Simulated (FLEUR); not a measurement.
**Magnetic state of GdS from several starts**

Aim: find out whether GdS carries moments, and which collinear order costs least.

Main program and level: FLEUR MaX-R8.1; LDA (VWN) with U = 6.7 eV, J = 0.7 eV on Gd f; all-electron FLAPW, Dirac cores, scalar-relativistic bands.

## (1) The structure

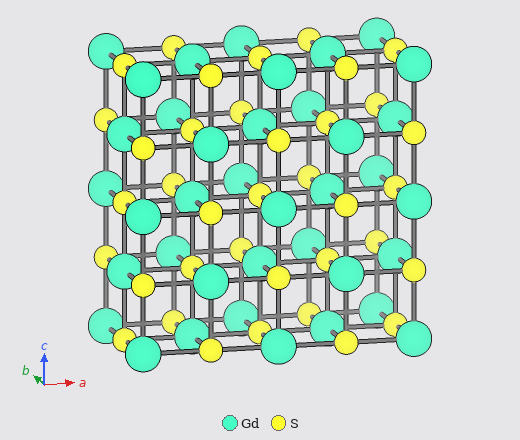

Start, viewed slightly off an axis; gadolinium teal, sulfur yellow. 2×1×2 cells are drawn. This picture shows the conventional cell, with its axes. Some periodic images of atoms are drawn too.

Coordinates:

```
Gd S
1.0
     0.00000    2.79560    2.79560
     2.79560    0.00000    2.79560
     2.79560    2.79560    0.00000
Gd S
1 1
Direct
  0.00000 0.00000 0.00000
  0.50000 0.50000 0.50000
```

The cell comes from a database of computed structures and need not be the stable phase.

## (2) Order 1, typed as ferro +

The parallel start is the test of whether parallel moments hold. A Hubbard U acts on the open shell, since semilocal functionals spread its electrons too much.

The file n_mmp_mat seeds the f occupations with whole cubic orbitals by Hund's first rule, so that the U acts from the first pass. inpgen writes inp.xml from crystal.txt; cutoffs, mixing, functional, smearing and local orbitals are then set in the file. The k list default-1 (kpts.xml, not shown) is a Γ-centred 6×6×6 mesh; where the ranks do not divide the number of points, some are split in two of half the weight.

inp.xml

```
<?xml version="1.0" encoding="UTF-8" standalone="no"?>
<fleurInput fleurInputVersion="0.39">
   <comment>
      GdS
   </comment>
   <calculationSetup>
      <cutoffs Kmax="3.69" Gmax="11.1" GmaxXC="11.1" numbands="0"/>
      <scfLoop itmax="130" minDistance="0.0001" maxIterBroyd="15" imix="Anderson" alpha="0.05" precondParam="0.0" spinf="2.0" sdNocoIR="T"/>
      <coreElectrons ctail="T" frcor="F" kcrel="0" coretail_lmax="0"/>
      <xcFunctional name="vwn" relativisticCorrections="F"/>
      <magnetism jspins="2"/>
      <soc l_soc="F" theta="0.0" phi="0.0" spav="F"/>
      <expertModes spex="0" secvar="F"/>
      <geometryOptimization l_f="F" forcealpha="1.0" forcemix="BFGS" epsdisp="0.00001" epsforce="0.00001"/>
      <ldaU l_linMix="F" mixParam="0.05" spinf="1.0"/>
   </calculationSetup>
   <cell>
      <bzIntegration valenceElectrons="24.0" mode="hist" fermiSmearingEnergy="0.00293995">
         <kPointListSelection listName="default-1"/>
         <xi:include xmlns:xi="http://www.w3.org/2001/XInclude" href="kpts.xml"> </xi:include>
      </bzIntegration>
      <xi:include xmlns:xi="http://www.w3.org/2001/XInclude" href="sym.xml"> </xi:include>
      <bulkLattice scale="1.0">
         <bravaisMatrix>
            <row-1>    0.0000000000000000     5.2829153233779733     5.2829153233779733</row-1>
            <row-2>    5.2829153233779733     0.0000000000000000     5.2829153233779733</row-2>
            <row-3>    5.2829153233779733     5.2829153233779733     0.0000000000000000</row-3>
         </bravaisMatrix>
      </bulkLattice>
   </cell>
   <atomSpecies>
      <species name="Gadolinium7.000" element="Gd" atomicNumber="64">
         <mtSphere radius="2.8" gridPoints="925" logIncrement="0.014"/>
         <atomicCutoffs lmax="10" lnonsphr="8"/>
         <electronConfig flipSpins="F">
            <coreConfig>(1s1/2) (2s1/2) (2p1/2) (2p3/2) (3s1/2) (3p1/2) (3p3/2) (4s1/2) (3d3/2) (3d5/2) (4p1/2) (4p3/2) (4d3/2) (4d5/2)</coreConfig>
            <valenceConfig>(5s1/2) (5p1/2) (5p3/2) (6s1/2) (4f5/2) (4f7/2) (5d3/2) (5d5/2)</valenceConfig>
            <stateOccupation state="(4f5/2)" spinUp="2.5" spinDown="0.5"/>
            <stateOccupation state="(4f7/2)" spinUp="4.0" spinDown="0.0"/>
            <stateOccupation state="(5d3/2)" spinUp="0.4" spinDown="0.0"/>
            <stateOccupation state="(5d5/2)" spinUp="0.6" spinDown="0.0"/>
         </electronConfig>
         <energyParameters s="6" p="6" d="5" f="4"/>
         <ldaU l="3" U="6.7" J="0.7" l_amf="F"/>
         <lo type="SCLO" l="0" n="5" eDeriv="0"/>
         <lo type="SCLO" l="1" n="5" eDeriv="0"/>
      </species>
      <species name="Sulfur (S)" element="S" atomicNumber="16">
         <mtSphere radius="2.03" gridPoints="671" logIncrement="0.017"/>
         <atomicCutoffs lmax="8" lnonsphr="6"/>
         <electronConfig flipSpins="F">
            <coreConfig>(1s1/2) (2s1/2) (2p1/2) (2p3/2)</coreConfig>
            <valenceConfig>(3s1/2) (3p1/2) (3p3/2)</valenceConfig>
            <stateOccupation state="(3p1/2)" spinUp="0.666667" spinDown="0.666667"/>
            <stateOccupation state="(3p3/2)" spinUp="1.333333" spinDown="1.333333"/>
         </electronConfig>
         <energyParameters s="3" p="3" d="3" f="4"/>
      </species>
   </atomSpecies>
   <atomGroups>
      <atomGroup species="Gadolinium7.000">
         <relPos label="                   1">.0000000000 .0000000000 .0000000000</relPos>
         <force calculate="T" relaxXYZ="TTT"/>
      </atomGroup>
      <atomGroup species="Sulfur (S)">
         <relPos label="                   2">1.000/2.000 1.000/2.000 1.000/2.000</relPos>
         <force calculate="T" relaxXYZ="TTT"/>
      </atomGroup>
   </atomGroups>
   <output dos="F" band="F" slice="F">
      <bandDOS minEnergy="-.5*Htr" maxEnergy="0.5*Htr" sigma="0.015" storeEVData="T"/>
      <plotting iplot="0" polar="F">
         <plot TwoD="T" vec1="  1.0  0.0  0.0" vec2="  0.0  1.0  0.0" vec3="  0.0  0.0  1.0" zero="  0.0  0.0  0.0" file="plot"/>
      </plotting>
      <moessbauerParams electricFieldGradient="F" isomerShift="F" coreHyperfine="F" valenceHyperfine="F"/>
   </output>
</fleurInput>
```

crystal.txt

```
GdS
&input film=F cartesian=F /
0.00000000000  2.79559839630  2.79559839630
2.79559839630  0.00000000000  2.79559839630
2.79559839630  2.79559839630  0.00000000000
1.8897261246
1.0 1.0 1.0

2
64 0.00000000000  0.00000000000  0.00000000000 : 7.000
16 0.50000000000  0.50000000000  0.50000000000

&kpt div1=6 div2=6 div3=6 gamma=T /
```

Run with:

```console
$ OMP_NUM_THREADS=1 inpgen -f crystal.txt > inpgen.log  # inp.xml is then edited as shown
$ OMP_NUM_THREADS=1 mpirun -n 4 fleur_MPI > fleur.log
```

Output:

```text
Welcome to FLEUR        (www.flapw.de)
      MaX-Release 8.1          (www.max-centre.eu)

 ========== k-point set info ==========
 Selected k-point list: default-1
 k-point list type: mesh
 6 x 6 x 6
 Number of k points: 16

 ------------Calculation Setup---------------------------
 Number of MPI-tasks      :            4
 Number of PE/node        :            4
 Number of OMP-threads    :            1
 k-points in parallel     :            4
 pe's per k-point         :            1
 No of k-point loops      :            4
 Eigenvalue solver        :       lapack
 Number of basis functions:          274
 Approximate size of matrices (H+S) per k-point:         0.001 GB
 --------------------------------------------------------
 Iteration:     1   Distance:      23.33900686 me/bohr^3
 Iteration:     2   Distance:      22.30260126 me/bohr^3
 Iteration:     3   Distance:       7.10310655 me/bohr^3
 Iteration:     4   Distance:       3.25902151 me/bohr^3
 Iteration:     5   Distance:       1.29480940 me/bohr^3
 Iteration:     6   Distance:       0.30191664 me/bohr^3
 Iteration:     7   Distance:       0.23629694 me/bohr^3
 Iteration:     8   Distance:       0.06197360 me/bohr^3
 Iteration:     9   Distance:       0.04689501 me/bohr^3
 Iteration:    10   Distance:       0.00985646 me/bohr^3
 Iteration:    11   Distance:       0.00407449 me/bohr^3
 Iteration:    12   Distance:       0.00277837 me/bohr^3
 Iteration:    13   Distance:       0.00032344 me/bohr^3
 Iteration:    14   Distance:       0.00020416 me/bohr^3
 Iteration:    15   Distance:       0.00003360 me/bohr^3

 ********************************************************************
 Run finished successfully
 Stop message:
   all done
 ********************************************************************

--- out.xml (last complete iteration) ---
<iteration numberForCurrentRun="   15" overallNumber="   15">
         [... left out ...]
         <bandgap value="0.0000000000" units="eV"/>
         <sumValenceSingleParticleEnergies value="-3.6981668096" units="Htr"/>
         <FermiEnergy value="0.3725060034" units="Htr"/>
         <valenceDensity>
            <mtCharges spin="1">
               <mtCharge atomType="1" total="11.5950483" s="1.0693090" p="2.9976786" d="0.5341370" f="6.9876349"/>
               <mtCharge atomType="2" total="2.0104834" s="0.6872605" p="1.2942398" d="0.0275419" f="0.0011878"/>
            </mtCharges>
            <mtCharges spin="2">
               <mtCharge atomType="1" total="4.5324423" s="1.0624200" p="2.9758368" d="0.4254014" f="0.0624032"/>
               <mtCharge atomType="2" total="2.0489979" s="0.6921244" p="1.3310906" d="0.0246819" f="0.0009299"/>
            </mtCharges>
            <spinDependentCharge spin="1" total="15.5429921" interstitial="1.9374604" mtSpheres="13.6055318"/>
            <spinDependentCharge spin="2" total="8.4570079" interstitial="1.8755677" mtSpheres="6.5814402"/>
            <totalCharge value="24.0000000000"/>
         </valenceDensity>
         [... left out ...]
         <allElectronCharges>
            <spinDependentCharge spin="1" total="43.5429921" interstitial="1.9375759" mtSpheres="41.6054162"/>
            <spinDependentCharge spin="2" total="36.4570079" interstitial="1.8756845" mtSpheres="34.5813234"/>
            <totalCharge value="79.9999999880"/>
         </allElectronCharges>
         <magneticMomentsInMTSpheres units="muBohr">
            <globalMagMoment atomType="1" vec="0.00000   0.00000   7.06261"/>
            <localMagMoment atomType="1" vec="0.00000   0.00000   7.06261"/>
            <globalMagMoment atomType="2" vec="0.00000   0.00000  -0.03851"/>
            <localMagMoment atomType="2" vec="0.00000   0.00000  -0.03851"/>
         </magneticMomentsInMTSpheres>
         <moessbauerParams unitsHFF="kG" unitsIS="e/bohr^3" unitsEFG="Htr/bohr^2">
         </moessbauerParams>
         <totalEnergy value="   -11671.1873222532" units="Htr">
            <sumOfEigenvalues value="    -7157.5877637076">
               <coreElectrons value="-7153.8895968980"/>
               <valenceElectrons value="-3.6981668096"/>
            </sumOfEigenvalues>
            <densityCoulombPotentialIntegral value="-19492.4373694234"/>
            <densityEffectivePotentialIntegral value="-19847.0289614219"/>
            <chargeDenXCDenIntegral value="-267.3212103661"/>
            <FockExchangeEnergyValence value="0.0000000000"/>
            <FockExchangeEnergyCore value="0.0000000000"/>
            <atomTypeDependentContributions atomType="1">
               <electronNucleiInteractionDifferentMTs value="13837.7554432421"/>
               <MadelungTerm value="-30.6957079808"/>
            </atomTypeDependentContributions>
            <atomTypeDependentContributions atomType="2">
               <electronNucleiInteractionDifferentMTs value="469.9115546806"/>
               <MadelungTerm value="-9.4950085230"/>
            </atomTypeDependentContributions>
            <dftUCorrection value="-0.7690895367"/>
            <tkbTimesEntropy value="0.0004496754"/>
            <freeEnergy value="-11671.1877719286"/>
            <extrapolationTo0K value="-11671.1875470909"/>
         </totalEnergy>
         <ldaUDensityMatrix>
            <densityMatrixFor spin="1" atomType="1" uIndex="1" l="3" U="6.70000000" J="0.70000000">
               (+0.99917,+0.00000) (+0.00000,+0.00000) (+0.00000,+0.00000) (+0.00000,+0.00000) (+0.00193,+0.00000) (+0.00000,+0.00000) (+0.00000,+0.00000)
               (+0.00000,+0.00000) (+0.99613,+0.00000) (+0.00000,+0.00000) (+0.00000,+0.00000) (+0.00000,+0.00000) (+0.00055,+0.00000) (+0.00000,+0.00000)
               (+0.00000,+0.00000) (+0.00000,+0.00000) (+0.99818,+0.00000) (+0.00000,+0.00000) (+0.00000,+0.00000) (+0.00000,+0.00000) (+0.00193,+0.00000)
               (+0.00000,+0.00000) (+0.00000,+0.00000) (+0.00000,+0.00000) (+1.00067,+0.00000) (+0.00000,+0.00000) (+0.00000,+0.00000) (+0.00000,+0.00000)
               (+0.00193,+0.00000) (+0.00000,+0.00000) (+0.00000,+0.00000) (+0.00000,+0.00000) (+0.99818,+0.00000) (+0.00000,+0.00000) (+0.00000,+0.00000)
               (+0.00000,+0.00000) (+0.00055,+0.00000) (+0.00000,+0.00000) (+0.00000,+0.00000) (+0.00000,+0.00000) (+0.99613,+0.00000) (+0.00000,+0.00000)
               (+0.00000,+0.00000) (+0.00000,+0.00000) (+0.00193,+0.00000) (+0.00000,+0.00000) (+0.00000,+0.00000) (+0.00000,+0.00000) (+0.99917,+0.00000)
            </densityMatrixFor>
            <densityMatrixFor spin="2" atomType="1" uIndex="1" l="3" U="6.70000000" J="0.70000000">
               (+0.01084,+0.00000) (+0.00000,+0.00000) (+0.00000,+0.00000) (+0.00000,+0.00000) (+0.00424,+0.00000) (+0.00000,+0.00000) (+0.00000,+0.00000)
               (+0.00000,+0.00000) (+0.00464,+0.00000) (+0.00000,+0.00000) (+0.00000,+0.00000) (+0.00000,+0.00000) (+0.00073,+0.00000) (+0.00000,+0.00000)
               (+0.00000,+0.00000) (+0.00000,+0.00000) (+0.00865,+0.00000) (+0.00000,+0.00000) (+0.00000,+0.00000) (+0.00000,+0.00000) (+0.00424,+0.00000)
               (+0.00000,+0.00000) (+0.00000,+0.00000) (+0.00000,+0.00000) (+0.01412,+0.00000) (+0.00000,+0.00000) (+0.00000,+0.00000) (+0.00000,+0.00000)
               (+0.00424,+0.00000) (+0.00000,+0.00000) (+0.00000,+0.00000) (+0.00000,+0.00000) (+0.00865,+0.00000) (+0.00000,+0.00000) (+0.00000,+0.00000)
               (+0.00000,+0.00000) (+0.00073,+0.00000) (+0.00000,+0.00000) (+0.00000,+0.00000) (+0.00000,+0.00000) (+0.00464,+0.00000) (+0.00000,+0.00000)
               (+0.00000,+0.00000) (+0.00000,+0.00000) (+0.00424,+0.00000) (+0.00000,+0.00000) (+0.00000,+0.00000) (+0.00000,+0.00000) (+0.01084,+0.00000)
            </densityMatrixFor>
         </ldaUDensityMatrix>
         <ldaUDensityMatrixConvergence>
            <distance spin="1" distance="0.000000"/>
            <distance spin="2" distance="0.000000"/>
         </ldaUDensityMatrixConvergence>
         <densityConvergence units="me/bohr^3">
            <chargeDensity spin="1" distance="0.0000217562"/>
            <chargeDensity spin="2" distance="0.0000184892"/>
            <overallChargeDensity distance="0.0000336041"/>
            <spinDensity distance="0.0000223858"/>
         </densityConvergence>
      </iteration>
```

Elapsed: 7.4 s, on 4 MPI ranks of Arm Neoverse V1, shared host; peak memory 0.23 GiB; 29 s of CPU time.

Spin moment in the muffin-tin sphere by atom:

| atom | spin moment in the muffin-tin sphere (μB) |
| --- | --- |
| Gd1 | 7.06 |
| S2 | -0.04 |

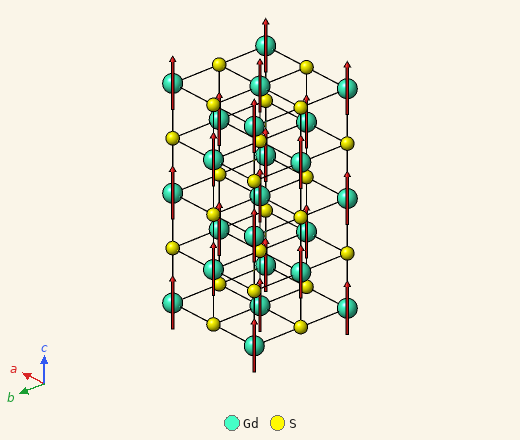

Spin moment in the muffin-tin sphere as arrows, the longest 7.06 μB. Up and down stand for the sign. Arrows give size and sign along the axis of quantisation, drawn up and down the page. 1×1×2 conventional cells are drawn. Some periodic images of atoms are drawn too.

Numbers from this step:

```yaml
free_energy: -317589.1984 eV
program_s_band_gap_on_this_mesh_in_a_metal_only_a_level_spacing: 0 eV
magnetization: 7.086 μB
final_state: ferromagnetic
```

After 15 cycles the largest moment stands at 7.06 μB.

[end of part 1 of 3]

[Logs and program files are shortened in this print: banners, set-up blocks, solver, clock and traceback lines can be left out without a mark of their own.]

[Logs are printed without paths, hosts, clocks, repeated set-up lines and the standing remarks that a program may print on its own settings, such as how far it seeks lower states.]

[Hosts, paths, dates, database ids (printed as entryN), source tags and the programs' standing remarks are cut or masked in the printed files.]

[Where a cell is said to come from a database of computed structures, the database is the Materials Project.]
